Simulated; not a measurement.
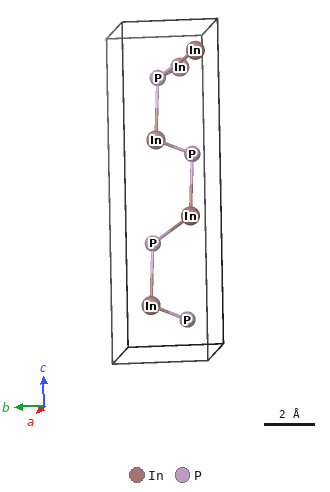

Fig. 1: The structure (ball-and-stick view of the cell of the calculation, set on other vectors, seen at an oblique angle). An atom can appear more than once, as a periodic image.

Run report: InP, single-point calculation

InP (P1, 8 atoms in the cell), computed with DFT PBEsol, scalar-relativistic, plane waves, PAW, PAW set soft_1, no spin polarisation.

The structure derives from a Materials Project entry. Figures and captions count atoms from 1; the log counts them from 0 in places.

Input
```yaml
crystal:
  lattice:
    - [-4.1490345303, 0.0, 0.0]
    - [-2.0745172652, -3.5931693044, 0.0]
    - [-3.2270268569, -2.3954462029, 13.6230640086]
  atoms:
    - { symbol: In, position: [0.26383906, 0.0624252567, 0.906362115] }
    - { symbol: In, position: [0.4860612822, 0.39575859, 0.406362115] }
    - { symbol: In, position: [0.0416168378, -0.10424141, 0.656362115] }
    - { symbol: In, position: [0.26383906, 0.2290919233, 0.156362115] }
    - { symbol: P, position: [0.6250496067, 0.6042410767, 0.093638385] }
    - { symbol: P, position: [0.4028273844, 0.2709077433, 0.593638385] }
    - { symbol: P, position: [-0.04161706, -0.2290922567, 0.843638385] }
    - { symbol: P, position: [0.1806051622, 0.1042410767, 0.343638385] }
basis:
  ecutwfc: 420
kpoints:
  mp_grid: { grid: [7, 7, 2] }
hamiltonian:
  xc: pbesol
  pseudopotentials: { kind: paw, paw: { folder: soft_1 } }
scf:
  occupations: { method: gaussian, width: 0.05 }
output:
  forces: true
  stress: true
  eigenvalues: true
  write_density: true
  write_potential: true
  elf: true
  volumetric_format: npy
```

Run on 2 threads of Arm Neoverse N1, 98 GiB of memory available, shared host.

Command:
```bash
dft run input.yaml --threads 2 --pin off --max-ram 4096MiB --backend cpu --events-out ev --progress --plain --runs-dir out
```

Log
```
Warning: [file] the record states the generating functional pbe (its physics header spells it `PBE`), which answers neither for hamiltonian.xc's functional nor for the pbesol family's — results may be inconsistent (PPs are generated against a specific XC)
Warning: [file] the record states the generating functional pbe (its physics header spells it `PBE`), which answers neither for hamiltonian.xc's functional nor for the pbesol family's — results may be inconsistent (PPs are generated against a specific XC)
Engine: dft, aarch64-unknown-linux-gnu
Pseudopotentials: kind: paw
Pseudopotential: In, paw, valence charge 13, recommended cutoff 420 eV (normal), [file]
Pseudopotential: P, paw, valence charge 5, recommended cutoff 420 eV (normal), [file]
Functional definition: PBEsol
  exchange = pbesol_x
  correlation = pbesol_c
Crystal: 8 atoms, lattice volume = 203.095 Å³
Basis set: ecut = 420 eV, 3913 PW (Γ), exchange–correlation on 60×60×192 points (8 copies of the dense FFT grid, shifted against one another)
Bands: 44, of which v1, the nominal top of the filled ones, is band 36 counted from 1 (35 counted from 0)
Symmetry: 1 space group operations
Space group: P1 (ITA 1), of the structure as read, at distance tolerance 5.9e-5 Å
k-points: 50 of 98 (time reversal used)
Non-local potential: In, projectors of the file, l = 0: 2, l = 1: 2, l = 2: 2, l = 3: 1
Non-local potential: P, projectors of the file, l = 0: 2, l = 1: 2, l = 2: 1
PAW form: soft (Blöchl's): semilocal exchange-correlation on the pseudo side does not see the compensation charge
PAW frozen core: In, regenerated for the run's functional, and the local potential with it (the file was generated under x = pbe(κ = 0.804, μ = 0.2195149727645171), c = pbe(β = 0.06672455060314922))
PAW frozen core: P, regenerated for the run's functional, and the local potential with it (the file was generated under x = pbe(κ = 0.804, μ = 0.2195149727645171), c = pbe(β = 0.06672455060314922))
PAW one-centre angular grid: In, 590 points (default); XC on 64 Gauss nodes
PAW one-centre angular grid: P, 110 points (default); XC on 64 Gauss nodes
Initial density: superposition of atomic densities (chi_scale 0.1, normalization cell, long waves kept (reshape's long-wave potential 0.00 eV rms))
Initial wavefunctions: pseudopotential atomic-orbital guess
Functional: x = pbesol(κ = 0.804, μ = 0.12345679012345678), c = pbesol(β = 0.046)
SCF iter   1: F=—  HF=-25063.756646 eV  |F-HF|=—  |Δ(HF+E_count)|=         —  Δρ=3.27e-2  dr2=3.39e0  ethr=3.10e-3  ⟨swp⟩=9.7  Hψ=10788  notcnv=0  defer=2
preconditioner: auto → Resta (q_TF=auto, 2.295 Å⁻¹)  ε∞=4.0  [insulator: Δε(μ)=0.456 eV  Ē_g=12.797 eV  σ=0.050 eV  W_gap=1.00  n_scr=46 (ndim 8)  ℏωp=22.1 eV  f_vac=0.000  D(μ)=0.00/eV (n_scr^D=0)  ε∞_Penn≈4.0]
SCF iter   2: F=—  HF=-25062.932443 eV  |F-HF|=—  |Δ(HF+E_count)|=   8.24e-1  Δρ=1.73e-2  dr2=6.16e-1  ethr=3.10e-3  ⟨swp⟩=2.8  Hψ=3377  notcnv=0  defer=147
SCF iter   3: F=—  HF=-25062.818075 eV  |F-HF|=—  |Δ(HF+E_count)|=   1.14e-1  Δρ=4.55e-3  dr2=5.57e-2  ethr=8.55e-4  ⟨swp⟩=2.8  Hψ=2909  notcnv=0  defer=147
SCF iter   4: F=—  HF=-25062.816787 eV  |F-HF|=—  |Δ(HF+E_count)|=   1.29e-3  Δρ=1.13e-3  dr2=1.02e-2  ethr=7.73e-5  ⟨swp⟩=3.0  Hψ=3291  notcnv=0  defer=147
SCF iter   5: F=—  HF=-25062.817501 eV  |F-HF|=—  |Δ(HF+E_count)|=   7.14e-4  Δρ=5.26e-4  dr2=1.58e-3  ethr=1.42e-5  ⟨swp⟩=2.0  Hψ=2516  notcnv=0  defer=147
SCF iter   6: F=—  HF=-25062.818108 eV  |F-HF|=—  |Δ(HF+E_count)|=   6.07e-4  Δρ=2.51e-4  dr2=1.65e-4  ethr=2.19e-6  ⟨swp⟩=3.1  Hψ=4435  notcnv=0  defer=147
SCF iter   7: F=—  HF=-25062.818206 eV  |F-HF|=—  |Δ(HF+E_count)|=   9.83e-5  Δρ=4.49e-5  dr2=1.11e-5  ethr=2.30e-7  ⟨swp⟩=2.0  Hψ=3853  notcnv=0  defer=147
SCF iter   8: F=—  HF=-25062.818217 eV  |F-HF|=—  |Δ(HF+E_count)|=   1.06e-5  Δρ=2.04e-5  dr2=3.88e-6  ethr=1.54e-8  ⟨swp⟩=3.0  Hψ=4118  notcnv=0  defer=147
SCF iter   9: F=—  HF=-25062.818217 eV  |F-HF|=—  |Δ(HF+E_count)|=   4.20e-7  Δρ=5.28e-6  dr2=1.11e-7  ethr=5.39e-9  ⟨swp⟩=2.0  Hψ=2513  notcnv=0  defer=147
SCF iter  10: F=-25062.818217 eV  HF=-25062.818217 eV  |F-HF|=8.69e-10  |Δ(HF+E_count)|=   1.27e-7  Δρ=1.68e-6  dr2=9.96e-9  ethr=1.39e-10  ⟨swp⟩=20.8  Hψ=18049  notcnv=0
SCF 1 converged in 10 iterations: F = -25062.818217 eV  dr2 = 9.96e-9
  greatest PAW one-centre occupation: 0.983 electrons in one spin orbital (limit 2), on the In atom at site 0 (counted from 0), in its partial waves of l = 2
```

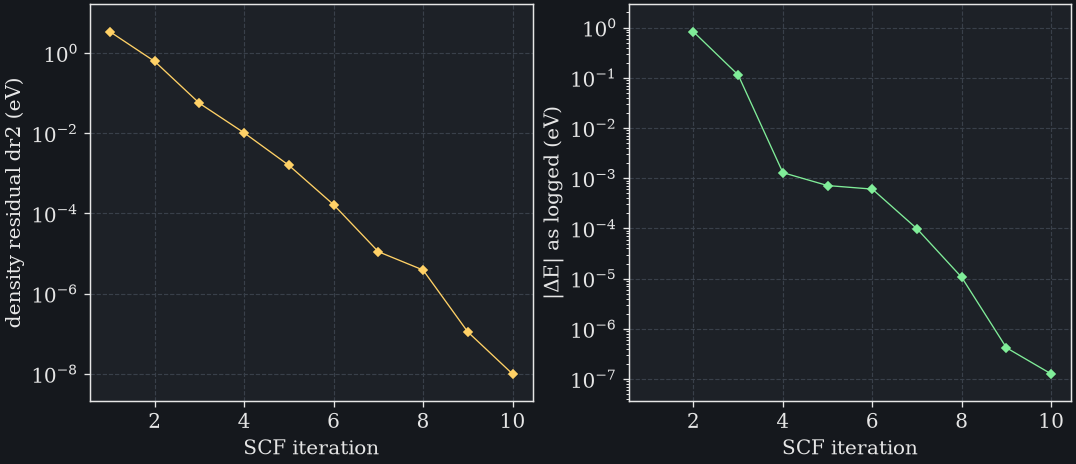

Fig. 2: Convergence of the self-consistent field: density residual dr2 and size of the energy change against the SCF iteration. The residual falls at every step.

```
SCF converged after 10 iterations
Free energy (F): -25062.818217 eV
Harris-Foulkes:  -25062.818217 eV  (|F-HF|=8.69e-10)
Internal energy: -25062.818215 eV  (E = F + TS)
E sigma→0 (E₀):  -25062.818216 eV
Entropy (-TS):   -0.000003 eV (-0.000 meV/atom)
Fermi energy:    7.091185 eV
--- Per-component energies (eV) ---
  E_band       = -218.745547
  E_kinetic    = 1147.420023
  E_local      = -5322.815331  (includes V_loc(G=0)·N_el)
  E_nonlocal   = 1444.675920
  E_hartree    = 2127.224335
  E_xc         = -852.511762
  E_vxc        = -599.256320  (∫ρ·V_xc dr)
  E_paw        = -18727.246779  (= ΣΔE_a)
  E_vpaw       = -1143.221179  (= ΣTr[D̂ρ^β])
  E_aug_tail   = 0.000546  (compensation charges beyond the density's cutoff)
  E_ewald      = -4880.693166
  E_core_change = 1.127999  (= ΣΔE_core)
  E_smearing   = -0.000003  (= −TS)
  E_closure    = -0.000000  (closes the sum)
  Σ components = -25062.818217   (vs F -25062.818217, Δ=0.00e0)
--- Forces (eV/Å), atoms counted from 1 ---
  atom   1  In    -0.30660926     0.38247201     0.52938225
  atom   2  In    -0.00684680    -0.00677240    -0.13118169
  atom   3  In    -0.11481648     0.03565101    -0.20025042
  atom   4  In    -0.27085563     0.02344634     0.16759568
  atom   5  P      0.80780959    -0.43362384    -0.72915504
  atom   6  P     -0.01031505    -0.00555223     0.10217565
  atom   7  P     -0.16859528     0.03829980     0.06519812
  atom   8  P      0.07022681    -0.03391952     0.19622042
  max |Σ_I F_I| component: 1.50e-5 eV/Å
--- Stress (GPa, compression-positive) ---
       -0.350566       0.537193       1.841264
        0.537193      -1.091032      -1.155732
        1.841264      -1.155732       0.159188
  P = ⅓ Tr σ = -0.4275 GPa (-4.275 kbar)
--- Band table (eV; the first three rows and the last of 50) ---
  k-point 0: bands = ["-7.7038", "-7.6787", "-7.6613", "-7.5752", "-7.5497", "-7.4219", "-7.3301", "-7.3234", "-7.2766", "-7.2103", "-7.2043", "-7.1980", "-7.1794", "-7.1774", "-7.1443", "-7.1366", "-7.0522", "-7.0499", "-7.0153", "-7.0005", "-4.6643", "-4.0539", "-3.8596", "-2.9280", "1.2025", "3.2388", "3.6675", "5.8047", "5.8256", "6.0748", "6.1891", "6.4780", "6.5455", "6.7693", "6.8769", "6.9644", "7.2080", "8.0909", "8.4570", "8.7166", "10.6714", "10.7470", "10.9278", "11.0123"]
  k-point 1: bands = ["-7.7037", "-7.6788", "-7.6613", "-7.5752", "-7.5497", "-7.4218", "-7.3301", "-7.3234", "-7.2767", "-7.2102", "-7.2043", "-7.1980", "-7.1794", "-7.1774", "-7.1443", "-7.1366", "-7.0522", "-7.0499", "-7.0153", "-7.0005", "-4.5910", "-4.3356", "-3.4393", "-3.1684", "1.6947", "2.0895", "5.0381", "5.5110", "5.8056", "5.8690", "6.1593", "6.2272", "6.3966", "6.5325", "6.8548", "6.8936", "7.8096", "8.2623", "8.3616", "8.7128", "10.6084", "10.6580", "10.7535", "11.1077"]
  k-point 2: bands = ["-7.7233", "-7.6751", "-7.6477", "-7.5785", "-7.5474", "-7.4232", "-7.3384", "-7.3141", "-7.2821", "-7.2148", "-7.2038", "-7.1977", "-7.1830", "-7.1679", "-7.1385", "-7.1269", "-7.0566", "-7.0489", "-7.0142", "-7.0058", "-4.4580", "-3.9090", "-3.6196", "-2.7833", "1.3418", "2.9156", "3.7346", "4.6194", "4.8795", "5.3696", "5.5164", "5.6042", "5.8680", "6.2055", "6.5936", "6.9636", "8.3135", "8.9772", "9.2688", "9.4830", "10.0123", "10.7052", "10.9607", "11.2144"]
  k-point 49: bands = ["-7.8207", "-7.6383", "-7.6126", "-7.5647", "-7.5417", "-7.4721", "-7.3368", "-7.3166", "-7.2869", "-7.2580", "-7.2279", "-7.1819", "-7.1525", "-7.1343", "-7.1031", "-7.0870", "-7.0643", "-7.0391", "-7.0346", "-6.9925", "-2.9702", "-2.6265", "-2.3967", "-2.0265", "0.7805", "1.2106", "1.3432", "1.8155", "3.5632", "3.9545", "4.2527", "4.4404", "4.8818", "4.9677", "5.2114", "6.1100", "7.8240", "9.4976", "9.5793", "9.8698", "9.9696", "10.4761", "10.9845", "11.4342"]
```

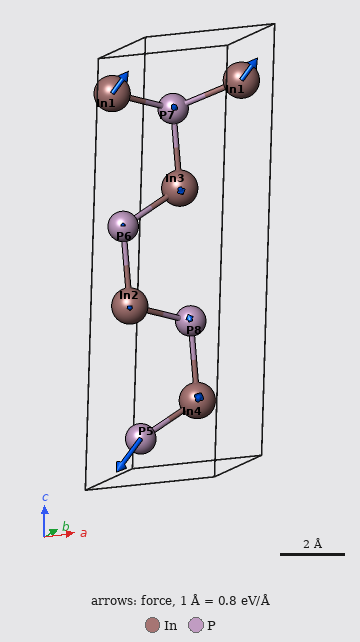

Fig. 3: Forces on the atoms as blue arrows (ball-and-stick view of the cell of the calculation, set on other vectors, seen slightly off an axis; atoms are numbered from 1 in the order of the input). The largest act on P5 (1.17 eV/Å); In1 (0.72 eV/Å). The geometry is not a stationary point of this energy.

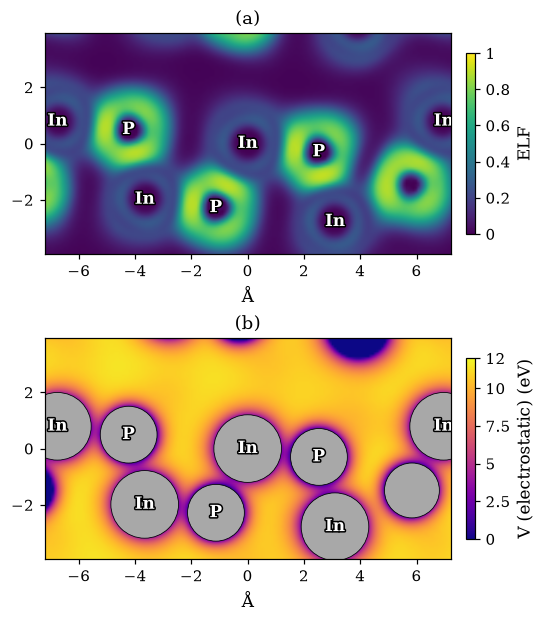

Fig. 4: (a) ELF; (b) electrostatic potential (local pseudopotential plus Hartree) felt by an electron on the (11̄0) plane of the conventional cell. Grey discs, where drawn, cover atomic cores. In–P (2.54 Å): the ELF is about 0.55 at the midpoint. Outside the cores the potential energy rises away from the atoms and is highest about 2.4 Å from the nearest atoms; outside the discs it spans about 11 eV, and its zero is arbitrary. In a PAW calculation such maps are meaningful between the atoms, not at the nuclei.

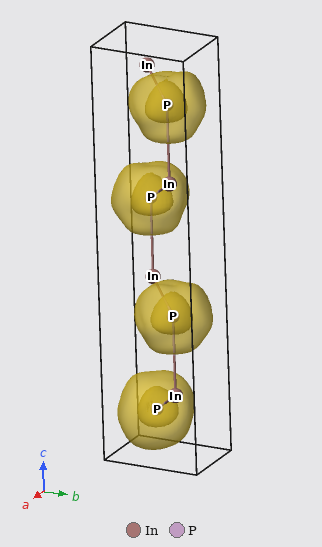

Fig. 5: Isosurface of the ELF at 0.7 (yellow), seen slightly off an axis. Core shells and regions of very low density are left out. Sticks mark near contacts. The outline is the cell set on symmetry axes. Profiles from the grid: In–P (2.54 Å): the ELF is about 0.55 at the midpoint.

Results in brief

```csv
quantity,value
outcome,converged
space group (tolerance 0.01 Å),P1 (1)
electrons treated,72
free energy,−25062.8182 eV
Fermi energy,7.091 eV
gap on the k-point mesh,0.24 eV
pressure,−0.43 GPa
largest force (length of the vector),1.171 eV/Å
wall time,50 s (CPU time 99 s)
peak memory,0.59 GiB
```

Remarks

The program warns: the PAW datasets were made with another functional.
